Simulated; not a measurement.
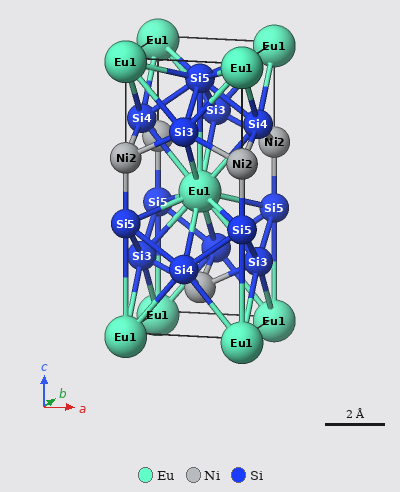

*The input geometry (ball-and-stick view of the cell 2 times as large as that of the calculation, set on its symmetry axes, seen slightly off an axis; atoms are numbered from 1 in the order of the input). An atom can appear more than once, as a periodic image.*

**Run report: EuNiSi3, single-point calculation**

EuNiSi3 (5 atoms in the cell), computed with DFT PBE, scalar-relativistic, plane waves, PAW, spin-polarised.

The structure derives from a Materials Project entry. Figures and captions count atoms from 1; the log counts them from 0 in places.

## The program's output
```
Eu: projections on atomic orbitals take those of the free atom [Kr 4d10] 4f7 5s2 5p6 5d0 6s2, of charge +0.00 (hamiltonian.pseudopotentials.projection_atoms); the dataset's partial waves leave at most 1.0e-3 of an orbital's norm unspanned inside its sphere
Engine: dft, aarch64-unknown-linux-gnu
Pseudopotentials: kind: paw
Pseudopotential: Eu, paw, valence charge 17, recommended cutoff 420 eV (normal), Eu.paw
Pseudopotential: Ni, paw, valence charge 18, recommended cutoff 420 eV (normal), Ni.paw
Pseudopotential: Si, paw, valence charge 4, recommended cutoff 420 eV (normal), Si.paw
Functional definition: PBE
  parameter kappa = 0.804
  parameter beta = 0.06672455060314922
  exchange = pbe_x(kappa = kappa, mu = beta*pi^2/3)
  correlation = pbe_c(beta = beta)
Crystal: 5 atoms, lattice volume = 82.458 Å³
Basis set: ecut = 420 eV, 1637 PW (Γ), exchange–correlation on 80×80×80 points (8 copies of the dense FFT grid, shifted against one another)
Bands: 33, of which v1, the nominal top of the filled ones, is band 24 counted from 1 (23 counted from 0)
Symmetry: 8 space group operations
Space group: I4mm (ITA 107), of the structure as read, at distance tolerance 4.4e-5 Å
Magnetic group: BNS 107.227 (UNI 887), of the structure as read, at distance tolerance 4.4e-5 Å
k-points: 30 of 216 (time reversal used)
Non-local potential: Eu, projectors of the file, l = 0: 3, l = 1: 2, l = 2: 2, l = 3: 3
Non-local potential: Ni, projectors of the file, l = 0: 3, l = 1: 2, l = 2: 3, l = 3: 1
Non-local potential: Si, projectors of the file, l = 0: 2, l = 1: 2, l = 2: 2
PAW form: soft (Blöchl's): semilocal exchange-correlation on the pseudo side does not see the compensation charge
PAW one-centre angular grid: Eu, 590 points (default); XC on 64 Gauss nodes
PAW one-centre angular grid: Ni, 590 points (default); XC on 64 Gauss nodes
PAW one-centre angular grid: Si, 110 points (default); XC on 64 Gauss nodes
Initial density: superposition of atomic densities (chi_scale 0.1, normalization cell)
Starting moments: Σ|m| = 7.8 μB on 2 of 5 sites
Initial wavefunctions: pseudopotential atomic-orbital guess
Functional: x = pbe(κ = 0.804, μ = 0.2195149727645171), c = pbe(β = 0.06672455060314922)
SCF iter   1: F=—  HF=-16514.950657 eV  |F-HF|=—  |Δ(HF+E_count)|=         —  Δρ=1.96e-1 (↑1.96e-1 ↓1.84e-1)  dr2=6.67e0  dr2_m=2.59e1  M=6.968 μB ∫|m|=7.264 μB  β_m=0.30  ethr=3.10e-3  ⟨swp⟩=6.4  Hψ=8718  notcnv=0
preconditioner: auto → Kerker (q_TF=auto, 2.484 Å⁻¹)  [metal: Δε(μ)=0.020 eV  Ē_g=8.805 eV  σ=0.100 eV  W_gap=0.11  n_scr=22 (ndim 8)  ℏωp=24.9 eV  f_vac=0.000  D(μ)=2.08/eV (n_scr^D=10)]
spin=Collinear: Kerker preconditioning applied to the charge; magnetization (m = ρ↑ − ρ↓) channel mixes plain (no charge-response kernel on spin).
SCF iter   2: F=—  HF=-16515.740556 eV  |F-HF|=—  |Δ(HF+E_count)|=   7.90e-1  Δρ=1.36e-1 (↑1.36e-1 ↓1.21e-1)  dr2=1.25e0  dr2_m=1.20e1  M=6.885 μB ∫|m|=7.185 μB  β_m=0.30  ethr=3.10e-3  ⟨swp⟩=3.5  Hψ=4746  notcnv=0  defer=89
SCF iter   3: F=—  HF=-16516.219858 eV  |F-HF|=—  |Δ(HF+E_count)|=   4.79e-1  Δρ=9.04e-2 (↑8.55e-2 ↓9.04e-2)  dr2=1.37e0  dr2_m=5.67e0  M=6.729 μB ∫|m|=7.048 μB  β_m=0.30  ethr=2.65e-3  ⟨swp⟩=2.2  Hψ=3658  notcnv=0  defer=82
SCF iter   4: F=—  HF=-16516.339162 eV  |F-HF|=—  |Δ(HF+E_count)|=   1.19e-1  Δρ=7.70e-2 (↑7.70e-2 ↓6.08e-2)  dr2=3.05e-1  dr2_m=3.54e0  M=6.858 μB ∫|m|=7.155 μB  β_m=0.30  ethr=2.65e-3  ⟨swp⟩=2.6  Hψ=2894  notcnv=0  defer=82
SCF iter   5: F=—  HF=-16516.486559 eV  |F-HF|=—  |Δ(HF+E_count)|=   1.47e-1  Δρ=4.38e-2 (↑3.26e-2 ↓4.38e-2)  dr2=2.99e-1  dr2_m=1.05e0  M=6.684 μB ∫|m|=6.934 μB  β_m=0.30  ethr=6.49e-4  ⟨swp⟩=3.1  Hψ=4208  notcnv=0  defer=93
SCF iter   6: F=—  HF=-16516.543031 eV  |F-HF|=—  |Δ(HF+E_count)|=   5.65e-2  Δρ=3.76e-2 (↑3.76e-2 ↓3.21e-2)  dr2=4.76e-2  dr2_m=9.11e-1  M=6.767 μB ∫|m|=7.044 μB  β_m=0.30  ethr=6.35e-4  ⟨swp⟩=2.4  Hψ=2673  notcnv=0  defer=93
SCF iter   7: F=—  HF=-16516.586847 eV  |F-HF|=—  |Δ(HF+E_count)|=   4.38e-2  Δρ=2.41e-2 (↑2.25e-2 ↓2.41e-2)  dr2=1.95e-2  dr2_m=4.05e-1  M=6.718 μB ∫|m|=6.984 μB  β_m=0.30  ethr=1.01e-4  ⟨swp⟩=2.2  Hψ=3154  notcnv=0  defer=93
SCF iter   8: F=—  HF=-16516.608370 eV  |F-HF|=—  |Δ(HF+E_count)|=   2.15e-2  Δρ=1.70e-2 (↑1.70e-2 ↓1.70e-2)  dr2=2.33e-3  dr2_m=2.18e-1  M=6.717 μB ∫|m|=6.978 μB  β_m=0.30  ethr=4.15e-5  ⟨swp⟩=1.8  Hψ=2213  notcnv=0  defer=93
Mixer restart at iter 8: flushing history
spin-set hold released at iteration 8 (site moments contracting): the magnetisation degrees of freedom join the quasi-Newton model from the next iteration; the mixer history was flushed
SCF iter   9: F=—  HF=-16516.620594 eV  |F-HF|=—  |Δ(HF+E_count)|=   1.22e-2  Δρ=1.30e-2 (↑1.30e-2 ↓1.20e-2)  dr2=1.00e-3  dr2_m=1.17e-1  M=6.715 μB ∫|m|=6.970 μB  β_m=0.65  ethr=4.96e-6  ⟨swp⟩=2.1  Hψ=3237  notcnv=0  defer=93
SCF iter  10: F=—  HF=-16516.655129 eV  |F-HF|=—  |Δ(HF+E_count)|=   3.45e-2  Δρ=1.57e-2 (↑1.57e-2 ↓7.49e-3)  dr2=3.02e-1  dr2_m=3.86e-2  M=6.643 μB ∫|m|=6.834 μB  β_m=0.39  ethr=2.13e-6  ⟨swp⟩=3.7  Hψ=4914  notcnv=0  defer=93
SCF iter  11: F=—  HF=-16516.634104 eV  |F-HF|=—  |Δ(HF+E_count)|=   2.10e-2  Δρ=2.19e-3 (↑1.75e-3 ↓2.19e-3)  dr2=7.44e-3  dr2_m=1.07e-3  M=6.688 μB ∫|m|=6.919 μB  β_m=0.70  ethr=2.13e-6  ⟨swp⟩=2.2  Hψ=4342  notcnv=0  defer=92
SCF iter  12: F=—  HF=-16516.634301 eV  |F-HF|=—  |Δ(HF+E_count)|=   1.97e-4  Δρ=2.74e-3 (↑2.74e-3 ↓4.81e-4)  dr2=5.88e-3  dr2_m=1.38e-3  M=6.685 μB ∫|m|=6.913 μB  β_m=0.59  ethr=2.13e-6  ⟨swp⟩=2.0  Hψ=3304  notcnv=0  defer=92
SCF iter  13: F=—  HF=-16516.633735 eV  |F-HF|=—  |Δ(HF+E_count)|=   5.66e-4  Δρ=8.24e-4 (↑1.10e-4 ↓8.24e-4)  dr2=3.95e-4  dr2_m=1.44e-4  M=6.694 μB ∫|m|=6.929 μB  β_m=0.74  ethr=2.13e-6  ⟨swp⟩=2.3  Hψ=3408  notcnv=0  defer=92
SCF iter  14: F=—  HF=-16516.633744 eV  |F-HF|=—  |Δ(HF+E_count)|=   9.02e-6  Δρ=3.00e-4 (↑3.00e-4 ↓1.48e-4)  dr2=1.27e-4  dr2_m=5.10e-6  M=6.694 μB ∫|m|=6.931 μB  β_m=0.72  ethr=8.40e-7  ⟨swp⟩=2.1  Hψ=2351  notcnv=0  defer=92
SCF iter  15: F=—  HF=-16516.633734 eV  |F-HF|=—  |Δ(HF+E_count)|=   9.48e-6  Δρ=1.03e-4 (↑1.03e-4 ↓7.14e-6)  dr2=9.29e-6  dr2_m=1.84e-6  M=6.694 μB ∫|m|=6.931 μB  β_m=0.81  ethr=2.70e-7  ⟨swp⟩=1.5  Hψ=1976  notcnv=0  defer=92
SCF iter  16: F=—  HF=-16516.633714 eV  |F-HF|=—  |Δ(HF+E_count)|=   2.03e-5  Δρ=2.43e-5 (↑2.43e-5 ↓2.04e-6)  dr2=5.85e-7  dr2_m=1.03e-7  M=6.694 μB ∫|m|=6.930 μB  β_m=0.75  ethr=1.98e-8  ⟨swp⟩=1.0  Hψ=1902  notcnv=0  defer=92
iter 17 met the thresholds in force, and the SCF goes on: an eigenvalue changes by 0.71 meV, over its tolerance of 0.50 meV (output.eigenvalues, Limitations)
SCF iter  17: F=-16516.633714 eV  HF=-16516.633714 eV  |F-HF|=1.38e-8  |Δ(HF+E_count)|=   2.49e-8  Δρ=3.10e-6 (↑3.10e-6 ↓9.06e-7)  dr2=1.21e-8  dr2_m=2.22e-9  M=6.694 μB ∫|m|=6.930 μB  β_m=0.84  ethr=2.13e-10  ⟨swp⟩=11.2  Hψ=9463  notcnv=0
SCF iter  18: F=-16516.633714 eV  HF=-16516.633714 eV  |F-HF|=3.50e-9  |Δ(HF+E_count)|=  1.53e-10  Δρ=1.38e-6 (↑1.38e-6 ↓1.15e-6)  dr2=4.08e-9  dr2_m=4.56e-11  M=6.694 μB ∫|m|=6.930 μB  ethr=2.57e-11  ⟨swp⟩=1.7  Hψ=5289  notcnv=0
SCF 1 converged in 18 iterations: F = -16516.633714 eV  dr2 = 4.08e-9
  greatest PAW one-centre occupation: 1.000 electrons in one spin orbital (limit 2), on the Ni atom at site 1 (counted from 0), in its partial waves of l = 1
```

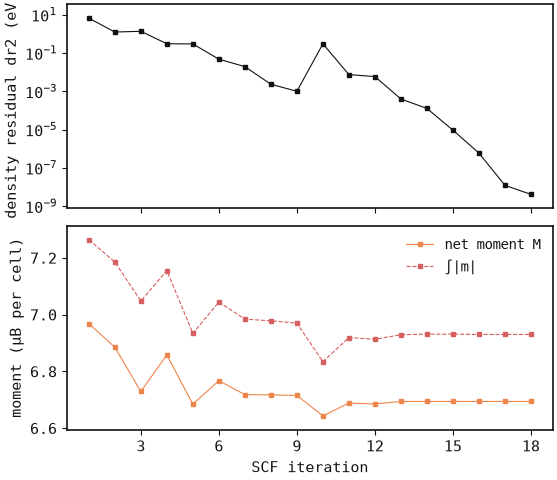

*Convergence of the self-consistent field: density residual dr2 and magnetic moment against the SCF iteration.*

The residual comes down, with one marked jump up, by a factor of about 300, at step 10. The net moment goes from 7.0 to 6.7 μB per cell.

```
SCF converged after 18 iterations
an eigenvalue changed by more than its tolerance at an iteration that met the thresholds in force, so the SCF went on 1 time: the last check found none over its tolerance
Magnetization: 6.6938 μB (26.8469 up, 20.1531 down)
Absolute magnetization: 6.9324 μB (∫|ρ↑−ρ↓|, with the PAW one-centre terms)
Spin contamination: 0.1424 ħ² per cell (⟨S²⟩ above its minimum at these occupations)
Per-site moments (μB) at R_I (Å): [(6.600947124616321, 1.258976221890463), (-0.017508985692462644, 0.9486265555167763), (-0.017239796988464562, 0.9503714351626019), (-0.01723979698846454, 0.9503714351626019), (-0.01827308868195677, 0.9486265555167763)]
Free energy (F): -16516.633714 eV
Harris-Foulkes:  -16516.633714 eV  (|F-HF|=3.50e-9)
Internal energy: -16516.625716 eV  (E = F + TS)
E sigma→0 (E₀):  -16516.629715 eV
Entropy (-TS):   -0.007998 eV (-1.600 meV/atom)
Fermi energy:    12.685143 eV
--- Per-component energies (eV) ---
  E_band       = -291.904797
  E_kinetic    = 768.714934
  E_local      = -6967.715628  (includes V_loc(G=0)·N_el)
  E_nonlocal   = 1167.677582
  E_hartree    = 2972.214702
  E_xc         = -435.872542
  E_vxc        = -463.418705  (∫ρ·V_xc dr)
  E_paw        = -9546.457206  (= ΣΔE_a)
  E_vpaw       = -741.587851  (= ΣTr[D̂ρ^β])
  E_aug_tail   = 0.000532  (compensation charges beyond the density's cutoff)
  E_ewald      = -4475.188090
  E_smearing   = -0.007998  (= −TS)
  E_closure    = -0.000000  (closes the sum)
  Σ components = -16516.633714   (vs F -16516.633714, Δ=0.00e0)
--- Forces (eV/Å), atoms counted from 1 ---
  atom   1  Eu    -0.00000000     0.00000000    -0.02002251
  atom   2  Ni    -0.00000000     0.00000000    -0.01666737
  atom   3  Si     0.00000000     0.00000000    -0.03834906
  atom   4  Si    -0.00000000    -0.00000000    -0.03834906
  atom   5  Si    -0.00000000    -0.00000000     0.11338579
  max |Σ_I F_I| component: 2.20e-6 eV/Å
--- Stress (GPa, compression-positive) ---
       -0.293936       0.000000      -0.000000
        0.000000      -0.293936       0.000000
       -0.000000       0.000000       0.016907
  P = ⅓ Tr σ = -0.1903 GPa (-1.903 kbar)
--- Band table (eV; the first three rows and the last of 60) ---
  k-point 0 ↑: bands = ["-91.0187", "-51.4209", "-51.4209", "-51.4031", "-28.4050", "-7.2543", "-7.1162", "-7.1162", "0.5314", "6.3218", "7.3394", "8.0310", "8.0310", "8.4362", "9.8278", "10.1504", "10.2435", "10.8515", "10.8515", "11.9276", "11.9276", "12.2749", "12.2749", "12.2874", "12.3599", "12.3877", "13.1313", "13.3255", "13.3255", "13.3353", "15.5390", "17.2867", "17.2867"]
  k-point 1 ↑: bands = ["-91.0187", "-51.4210", "-51.4210", "-51.4031", "-28.4022", "-7.2446", "-7.1679", "-7.1547", "1.0292", "5.8839", "6.1721", "7.6204", "8.8345", "9.0147", "9.9093", "10.1212", "10.3650", "10.7696", "11.0460", "11.1285", "11.9225", "12.2565", "12.2693", "12.2937", "12.2984", "12.3736", "12.4275", "12.8655", "14.1165", "15.1049", "15.1151", "16.4356", "17.1868"]
  k-point 2 ↑: bands = ["-91.0187", "-51.4211", "-51.4211", "-51.4030", "-28.3966", "-7.2518", "-7.2307", "-7.2239", "2.3407", "4.6863", "5.4841", "7.2976", "8.5713", "9.2408", "9.3375", "10.0399", "10.4162", "10.4215", "10.5067", "10.8488", "12.2285", "12.2328", "12.2484", "12.2661", "12.2979", "12.3235", "12.3593", "14.0724", "15.2081", "15.4810", "16.6188", "17.0308", "17.1760"]
  k-point 29 ↓: bands = ["-91.0305", "-51.4310", "-51.4310", "-51.4187", "-25.4325", "-5.2074", "-4.9226", "-4.9226", "1.4447", "4.4249", "6.9475", "8.4159", "8.4159", "9.1052", "10.1904", "10.3521", "10.3521", "10.7043", "12.0828", "13.8005", "13.8782", "13.8782", "14.7994", "15.4051", "15.8136", "15.9817", "15.9817", "16.0757", "16.2831", "16.2831", "17.0461", "17.0867", "17.0867"]
--- Löwdin populations: 5 sites ---
  site symbol       q [e]    m [muB]
     0     Eu     17.3115     6.8328
     1     Ni     17.4376    -0.0168
     2     Si      3.9670    -0.0348
     3     Si      3.9670    -0.0348
     4     Si      3.9628    -0.0551
  spilling = 0.007534 (of n_electrons = 47.000000)
--- Occupation matrices: 1 shell (Löwdin-built; ε = 2.00e-2, provisional) ---
  Eu0 f_4F: site group C4v (4mm)
  Eu0 f_4F up     Tr n = 6.7026  λ = 0.945 0.948 0.948 0.952 0.957 0.976 0.976  [7× z3 0.14 E(0.57)]
  Eu0 f_4F dn     Tr n = 0.0585  λ = 0.005 0.005 0.009 0.009 0.009 0.010 0.012  [7× z3 0.14 E(0.57)]
  Tr n, λ and their labels are of the run-group-symmetrised matrices; stabiliser: 8 of 16 elements of G0×{1,Θ} (closed), max defect 2.6e-15 at τ = 4.2e-3
```

## File populations.tsv
```
# site	symbol	l	j	q_up	q_dn
# orbitals = lowdin
# n_electrons = 47.000000
# spilling = 0.007534
# projection_atom_Eu: [Kr 4d10] 4f7 5s2 5p6 5d0 6s2
0	Eu	0_5S	-	0.966717	0.971656
0	Eu	0_6S	-	0.207168	0.188158
0	Eu	1_5P	-	2.986699	2.980238
0	Eu	2_5D	-	1.208988	1.040794
0	Eu	3_4F	-	6.702597	0.058510
1	Ni	0_3S	-	0.992196	0.992091
1	Ni	0_4S	-	0.261536	0.267199
1	Ni	1_3P	-	2.996982	2.997084
1	Ni	2_3D	-	4.459698	4.470799
2	Si	0_3S	-	0.636690	0.653759
2	Si	1_3P	-	1.329376	1.347152
3	Si	0_3S	-	0.636690	0.653759
3	Si	1_3P	-	1.329376	1.347152
4	Si	0_3S	-	0.605662	0.615802
4	Si	1_3P	-	1.348196	1.393168
```

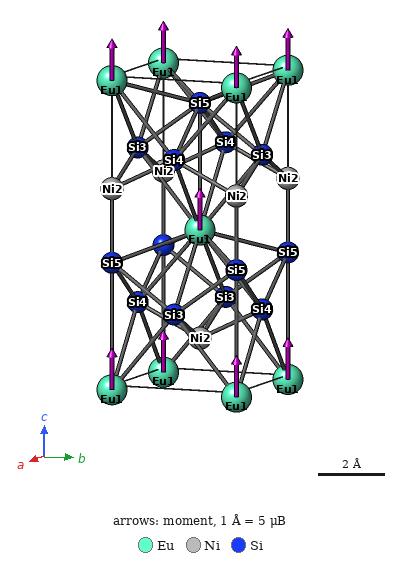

*Magnetic moments of the sites as pink arrows (ball-and-stick view of the cell 2 times as large as that of the calculation, set on its symmetry axes, seen slightly off an axis; atoms are numbered from 1 in the order of the input); small moments hardly show. The run is collinear, so the axis drawn is arbitrary.*

Site moments: Eu1 (6.60 μB). They are counted near the atoms and needn't add up to the moment of the cell.

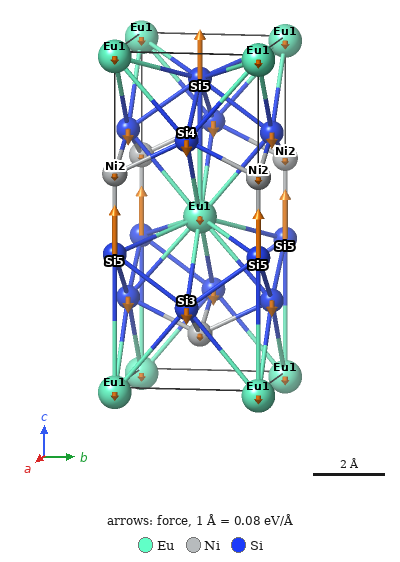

*Forces on the atoms as orange arrows (ball-and-stick view of the cell 2 times as large as that of the calculation, set on its symmetry axes, seen slightly off an axis; atoms are numbered from 1 in the order of the input).*

The largest act on Si5 (0.11 eV/Å); Si3, Si4 (0.04 eV/Å). The geometry is not a stationary point of this energy.

The run was set up as follows.

## Input
```yaml
crystal:
  lattice:
    - [-2.0715799, 2.0715799, 4.8036237]
    - [2.0715799, -2.0715799, 4.8036237]
    - [2.0715799, 2.0715799, -4.8036237]
  atoms:
    - { symbol: Eu, position: [0.98565035, 0.98565035, 0.0], spin: 7.0 }
    - { symbol: Ni, position: [0.63595466, 0.63595466, 0.0], spin: 0.8 }
    - { symbol: Si, position: [0.74090589, 0.24090589, 0.5] }
    - { symbol: Si, position: [0.24090589, 0.74090589, 0.5] }
    - { symbol: Si, position: [0.39658321, 0.39658321, 0.0] }
basis:
  ecutwfc: 420
kpoints:
  mp_grid: { grid: [6, 6, 6] }
hamiltonian:
  xc: pbe
scf:
  occupations: { method: gaussian, width: 0.1 }
  lower_state_search: "off"
output:
  forces: true
  stress: true
  eigenvalues: true
  populations: true
  hubbard: { sites: [{ species: Eu, l: f }] }
magnetization:
  spin_polarized: true
```

Run as:
```bash
dft run input.yaml --threads 8 --pin off --max-ram 14336MiB --backend cpu --events-out ev --progress --plain --runs-dir out
```

## Key numbers

```json
{"quantity": "outcome", "value": "converged"}
{"quantity": "space group (tolerance 0.01 Å)", "value": "I4mm (107)"}
{"quantity": "electrons treated", "value": "47"}
{"quantity": "free energy", "value": "−16516.6337 eV"}
{"quantity": "Fermi energy", "value": "12.685 eV"}
{"quantity": "gap on the k-point mesh", "value": "none (metallic)"}
{"quantity": "net moment of the cell", "value": "6.69 μB"}
{"quantity": "integrated absolute moment", "value": "6.93 μB"}
{"quantity": "pressure", "value": "−0.19 GPa"}
{"quantity": "largest force (length of the vector)", "value": "0.113 eV/Å"}
{"quantity": "hardware", "value": "8 threads of Arm Neoverse V2, 24 GiB of memory available, shared host"}
{"quantity": "wall time", "value": "4.8 s (CPU time 35 s)"}
{"quantity": "peak memory", "value": "0.56 GiB"}
```

## Remarks

The electronic state found may not be the lowest one.
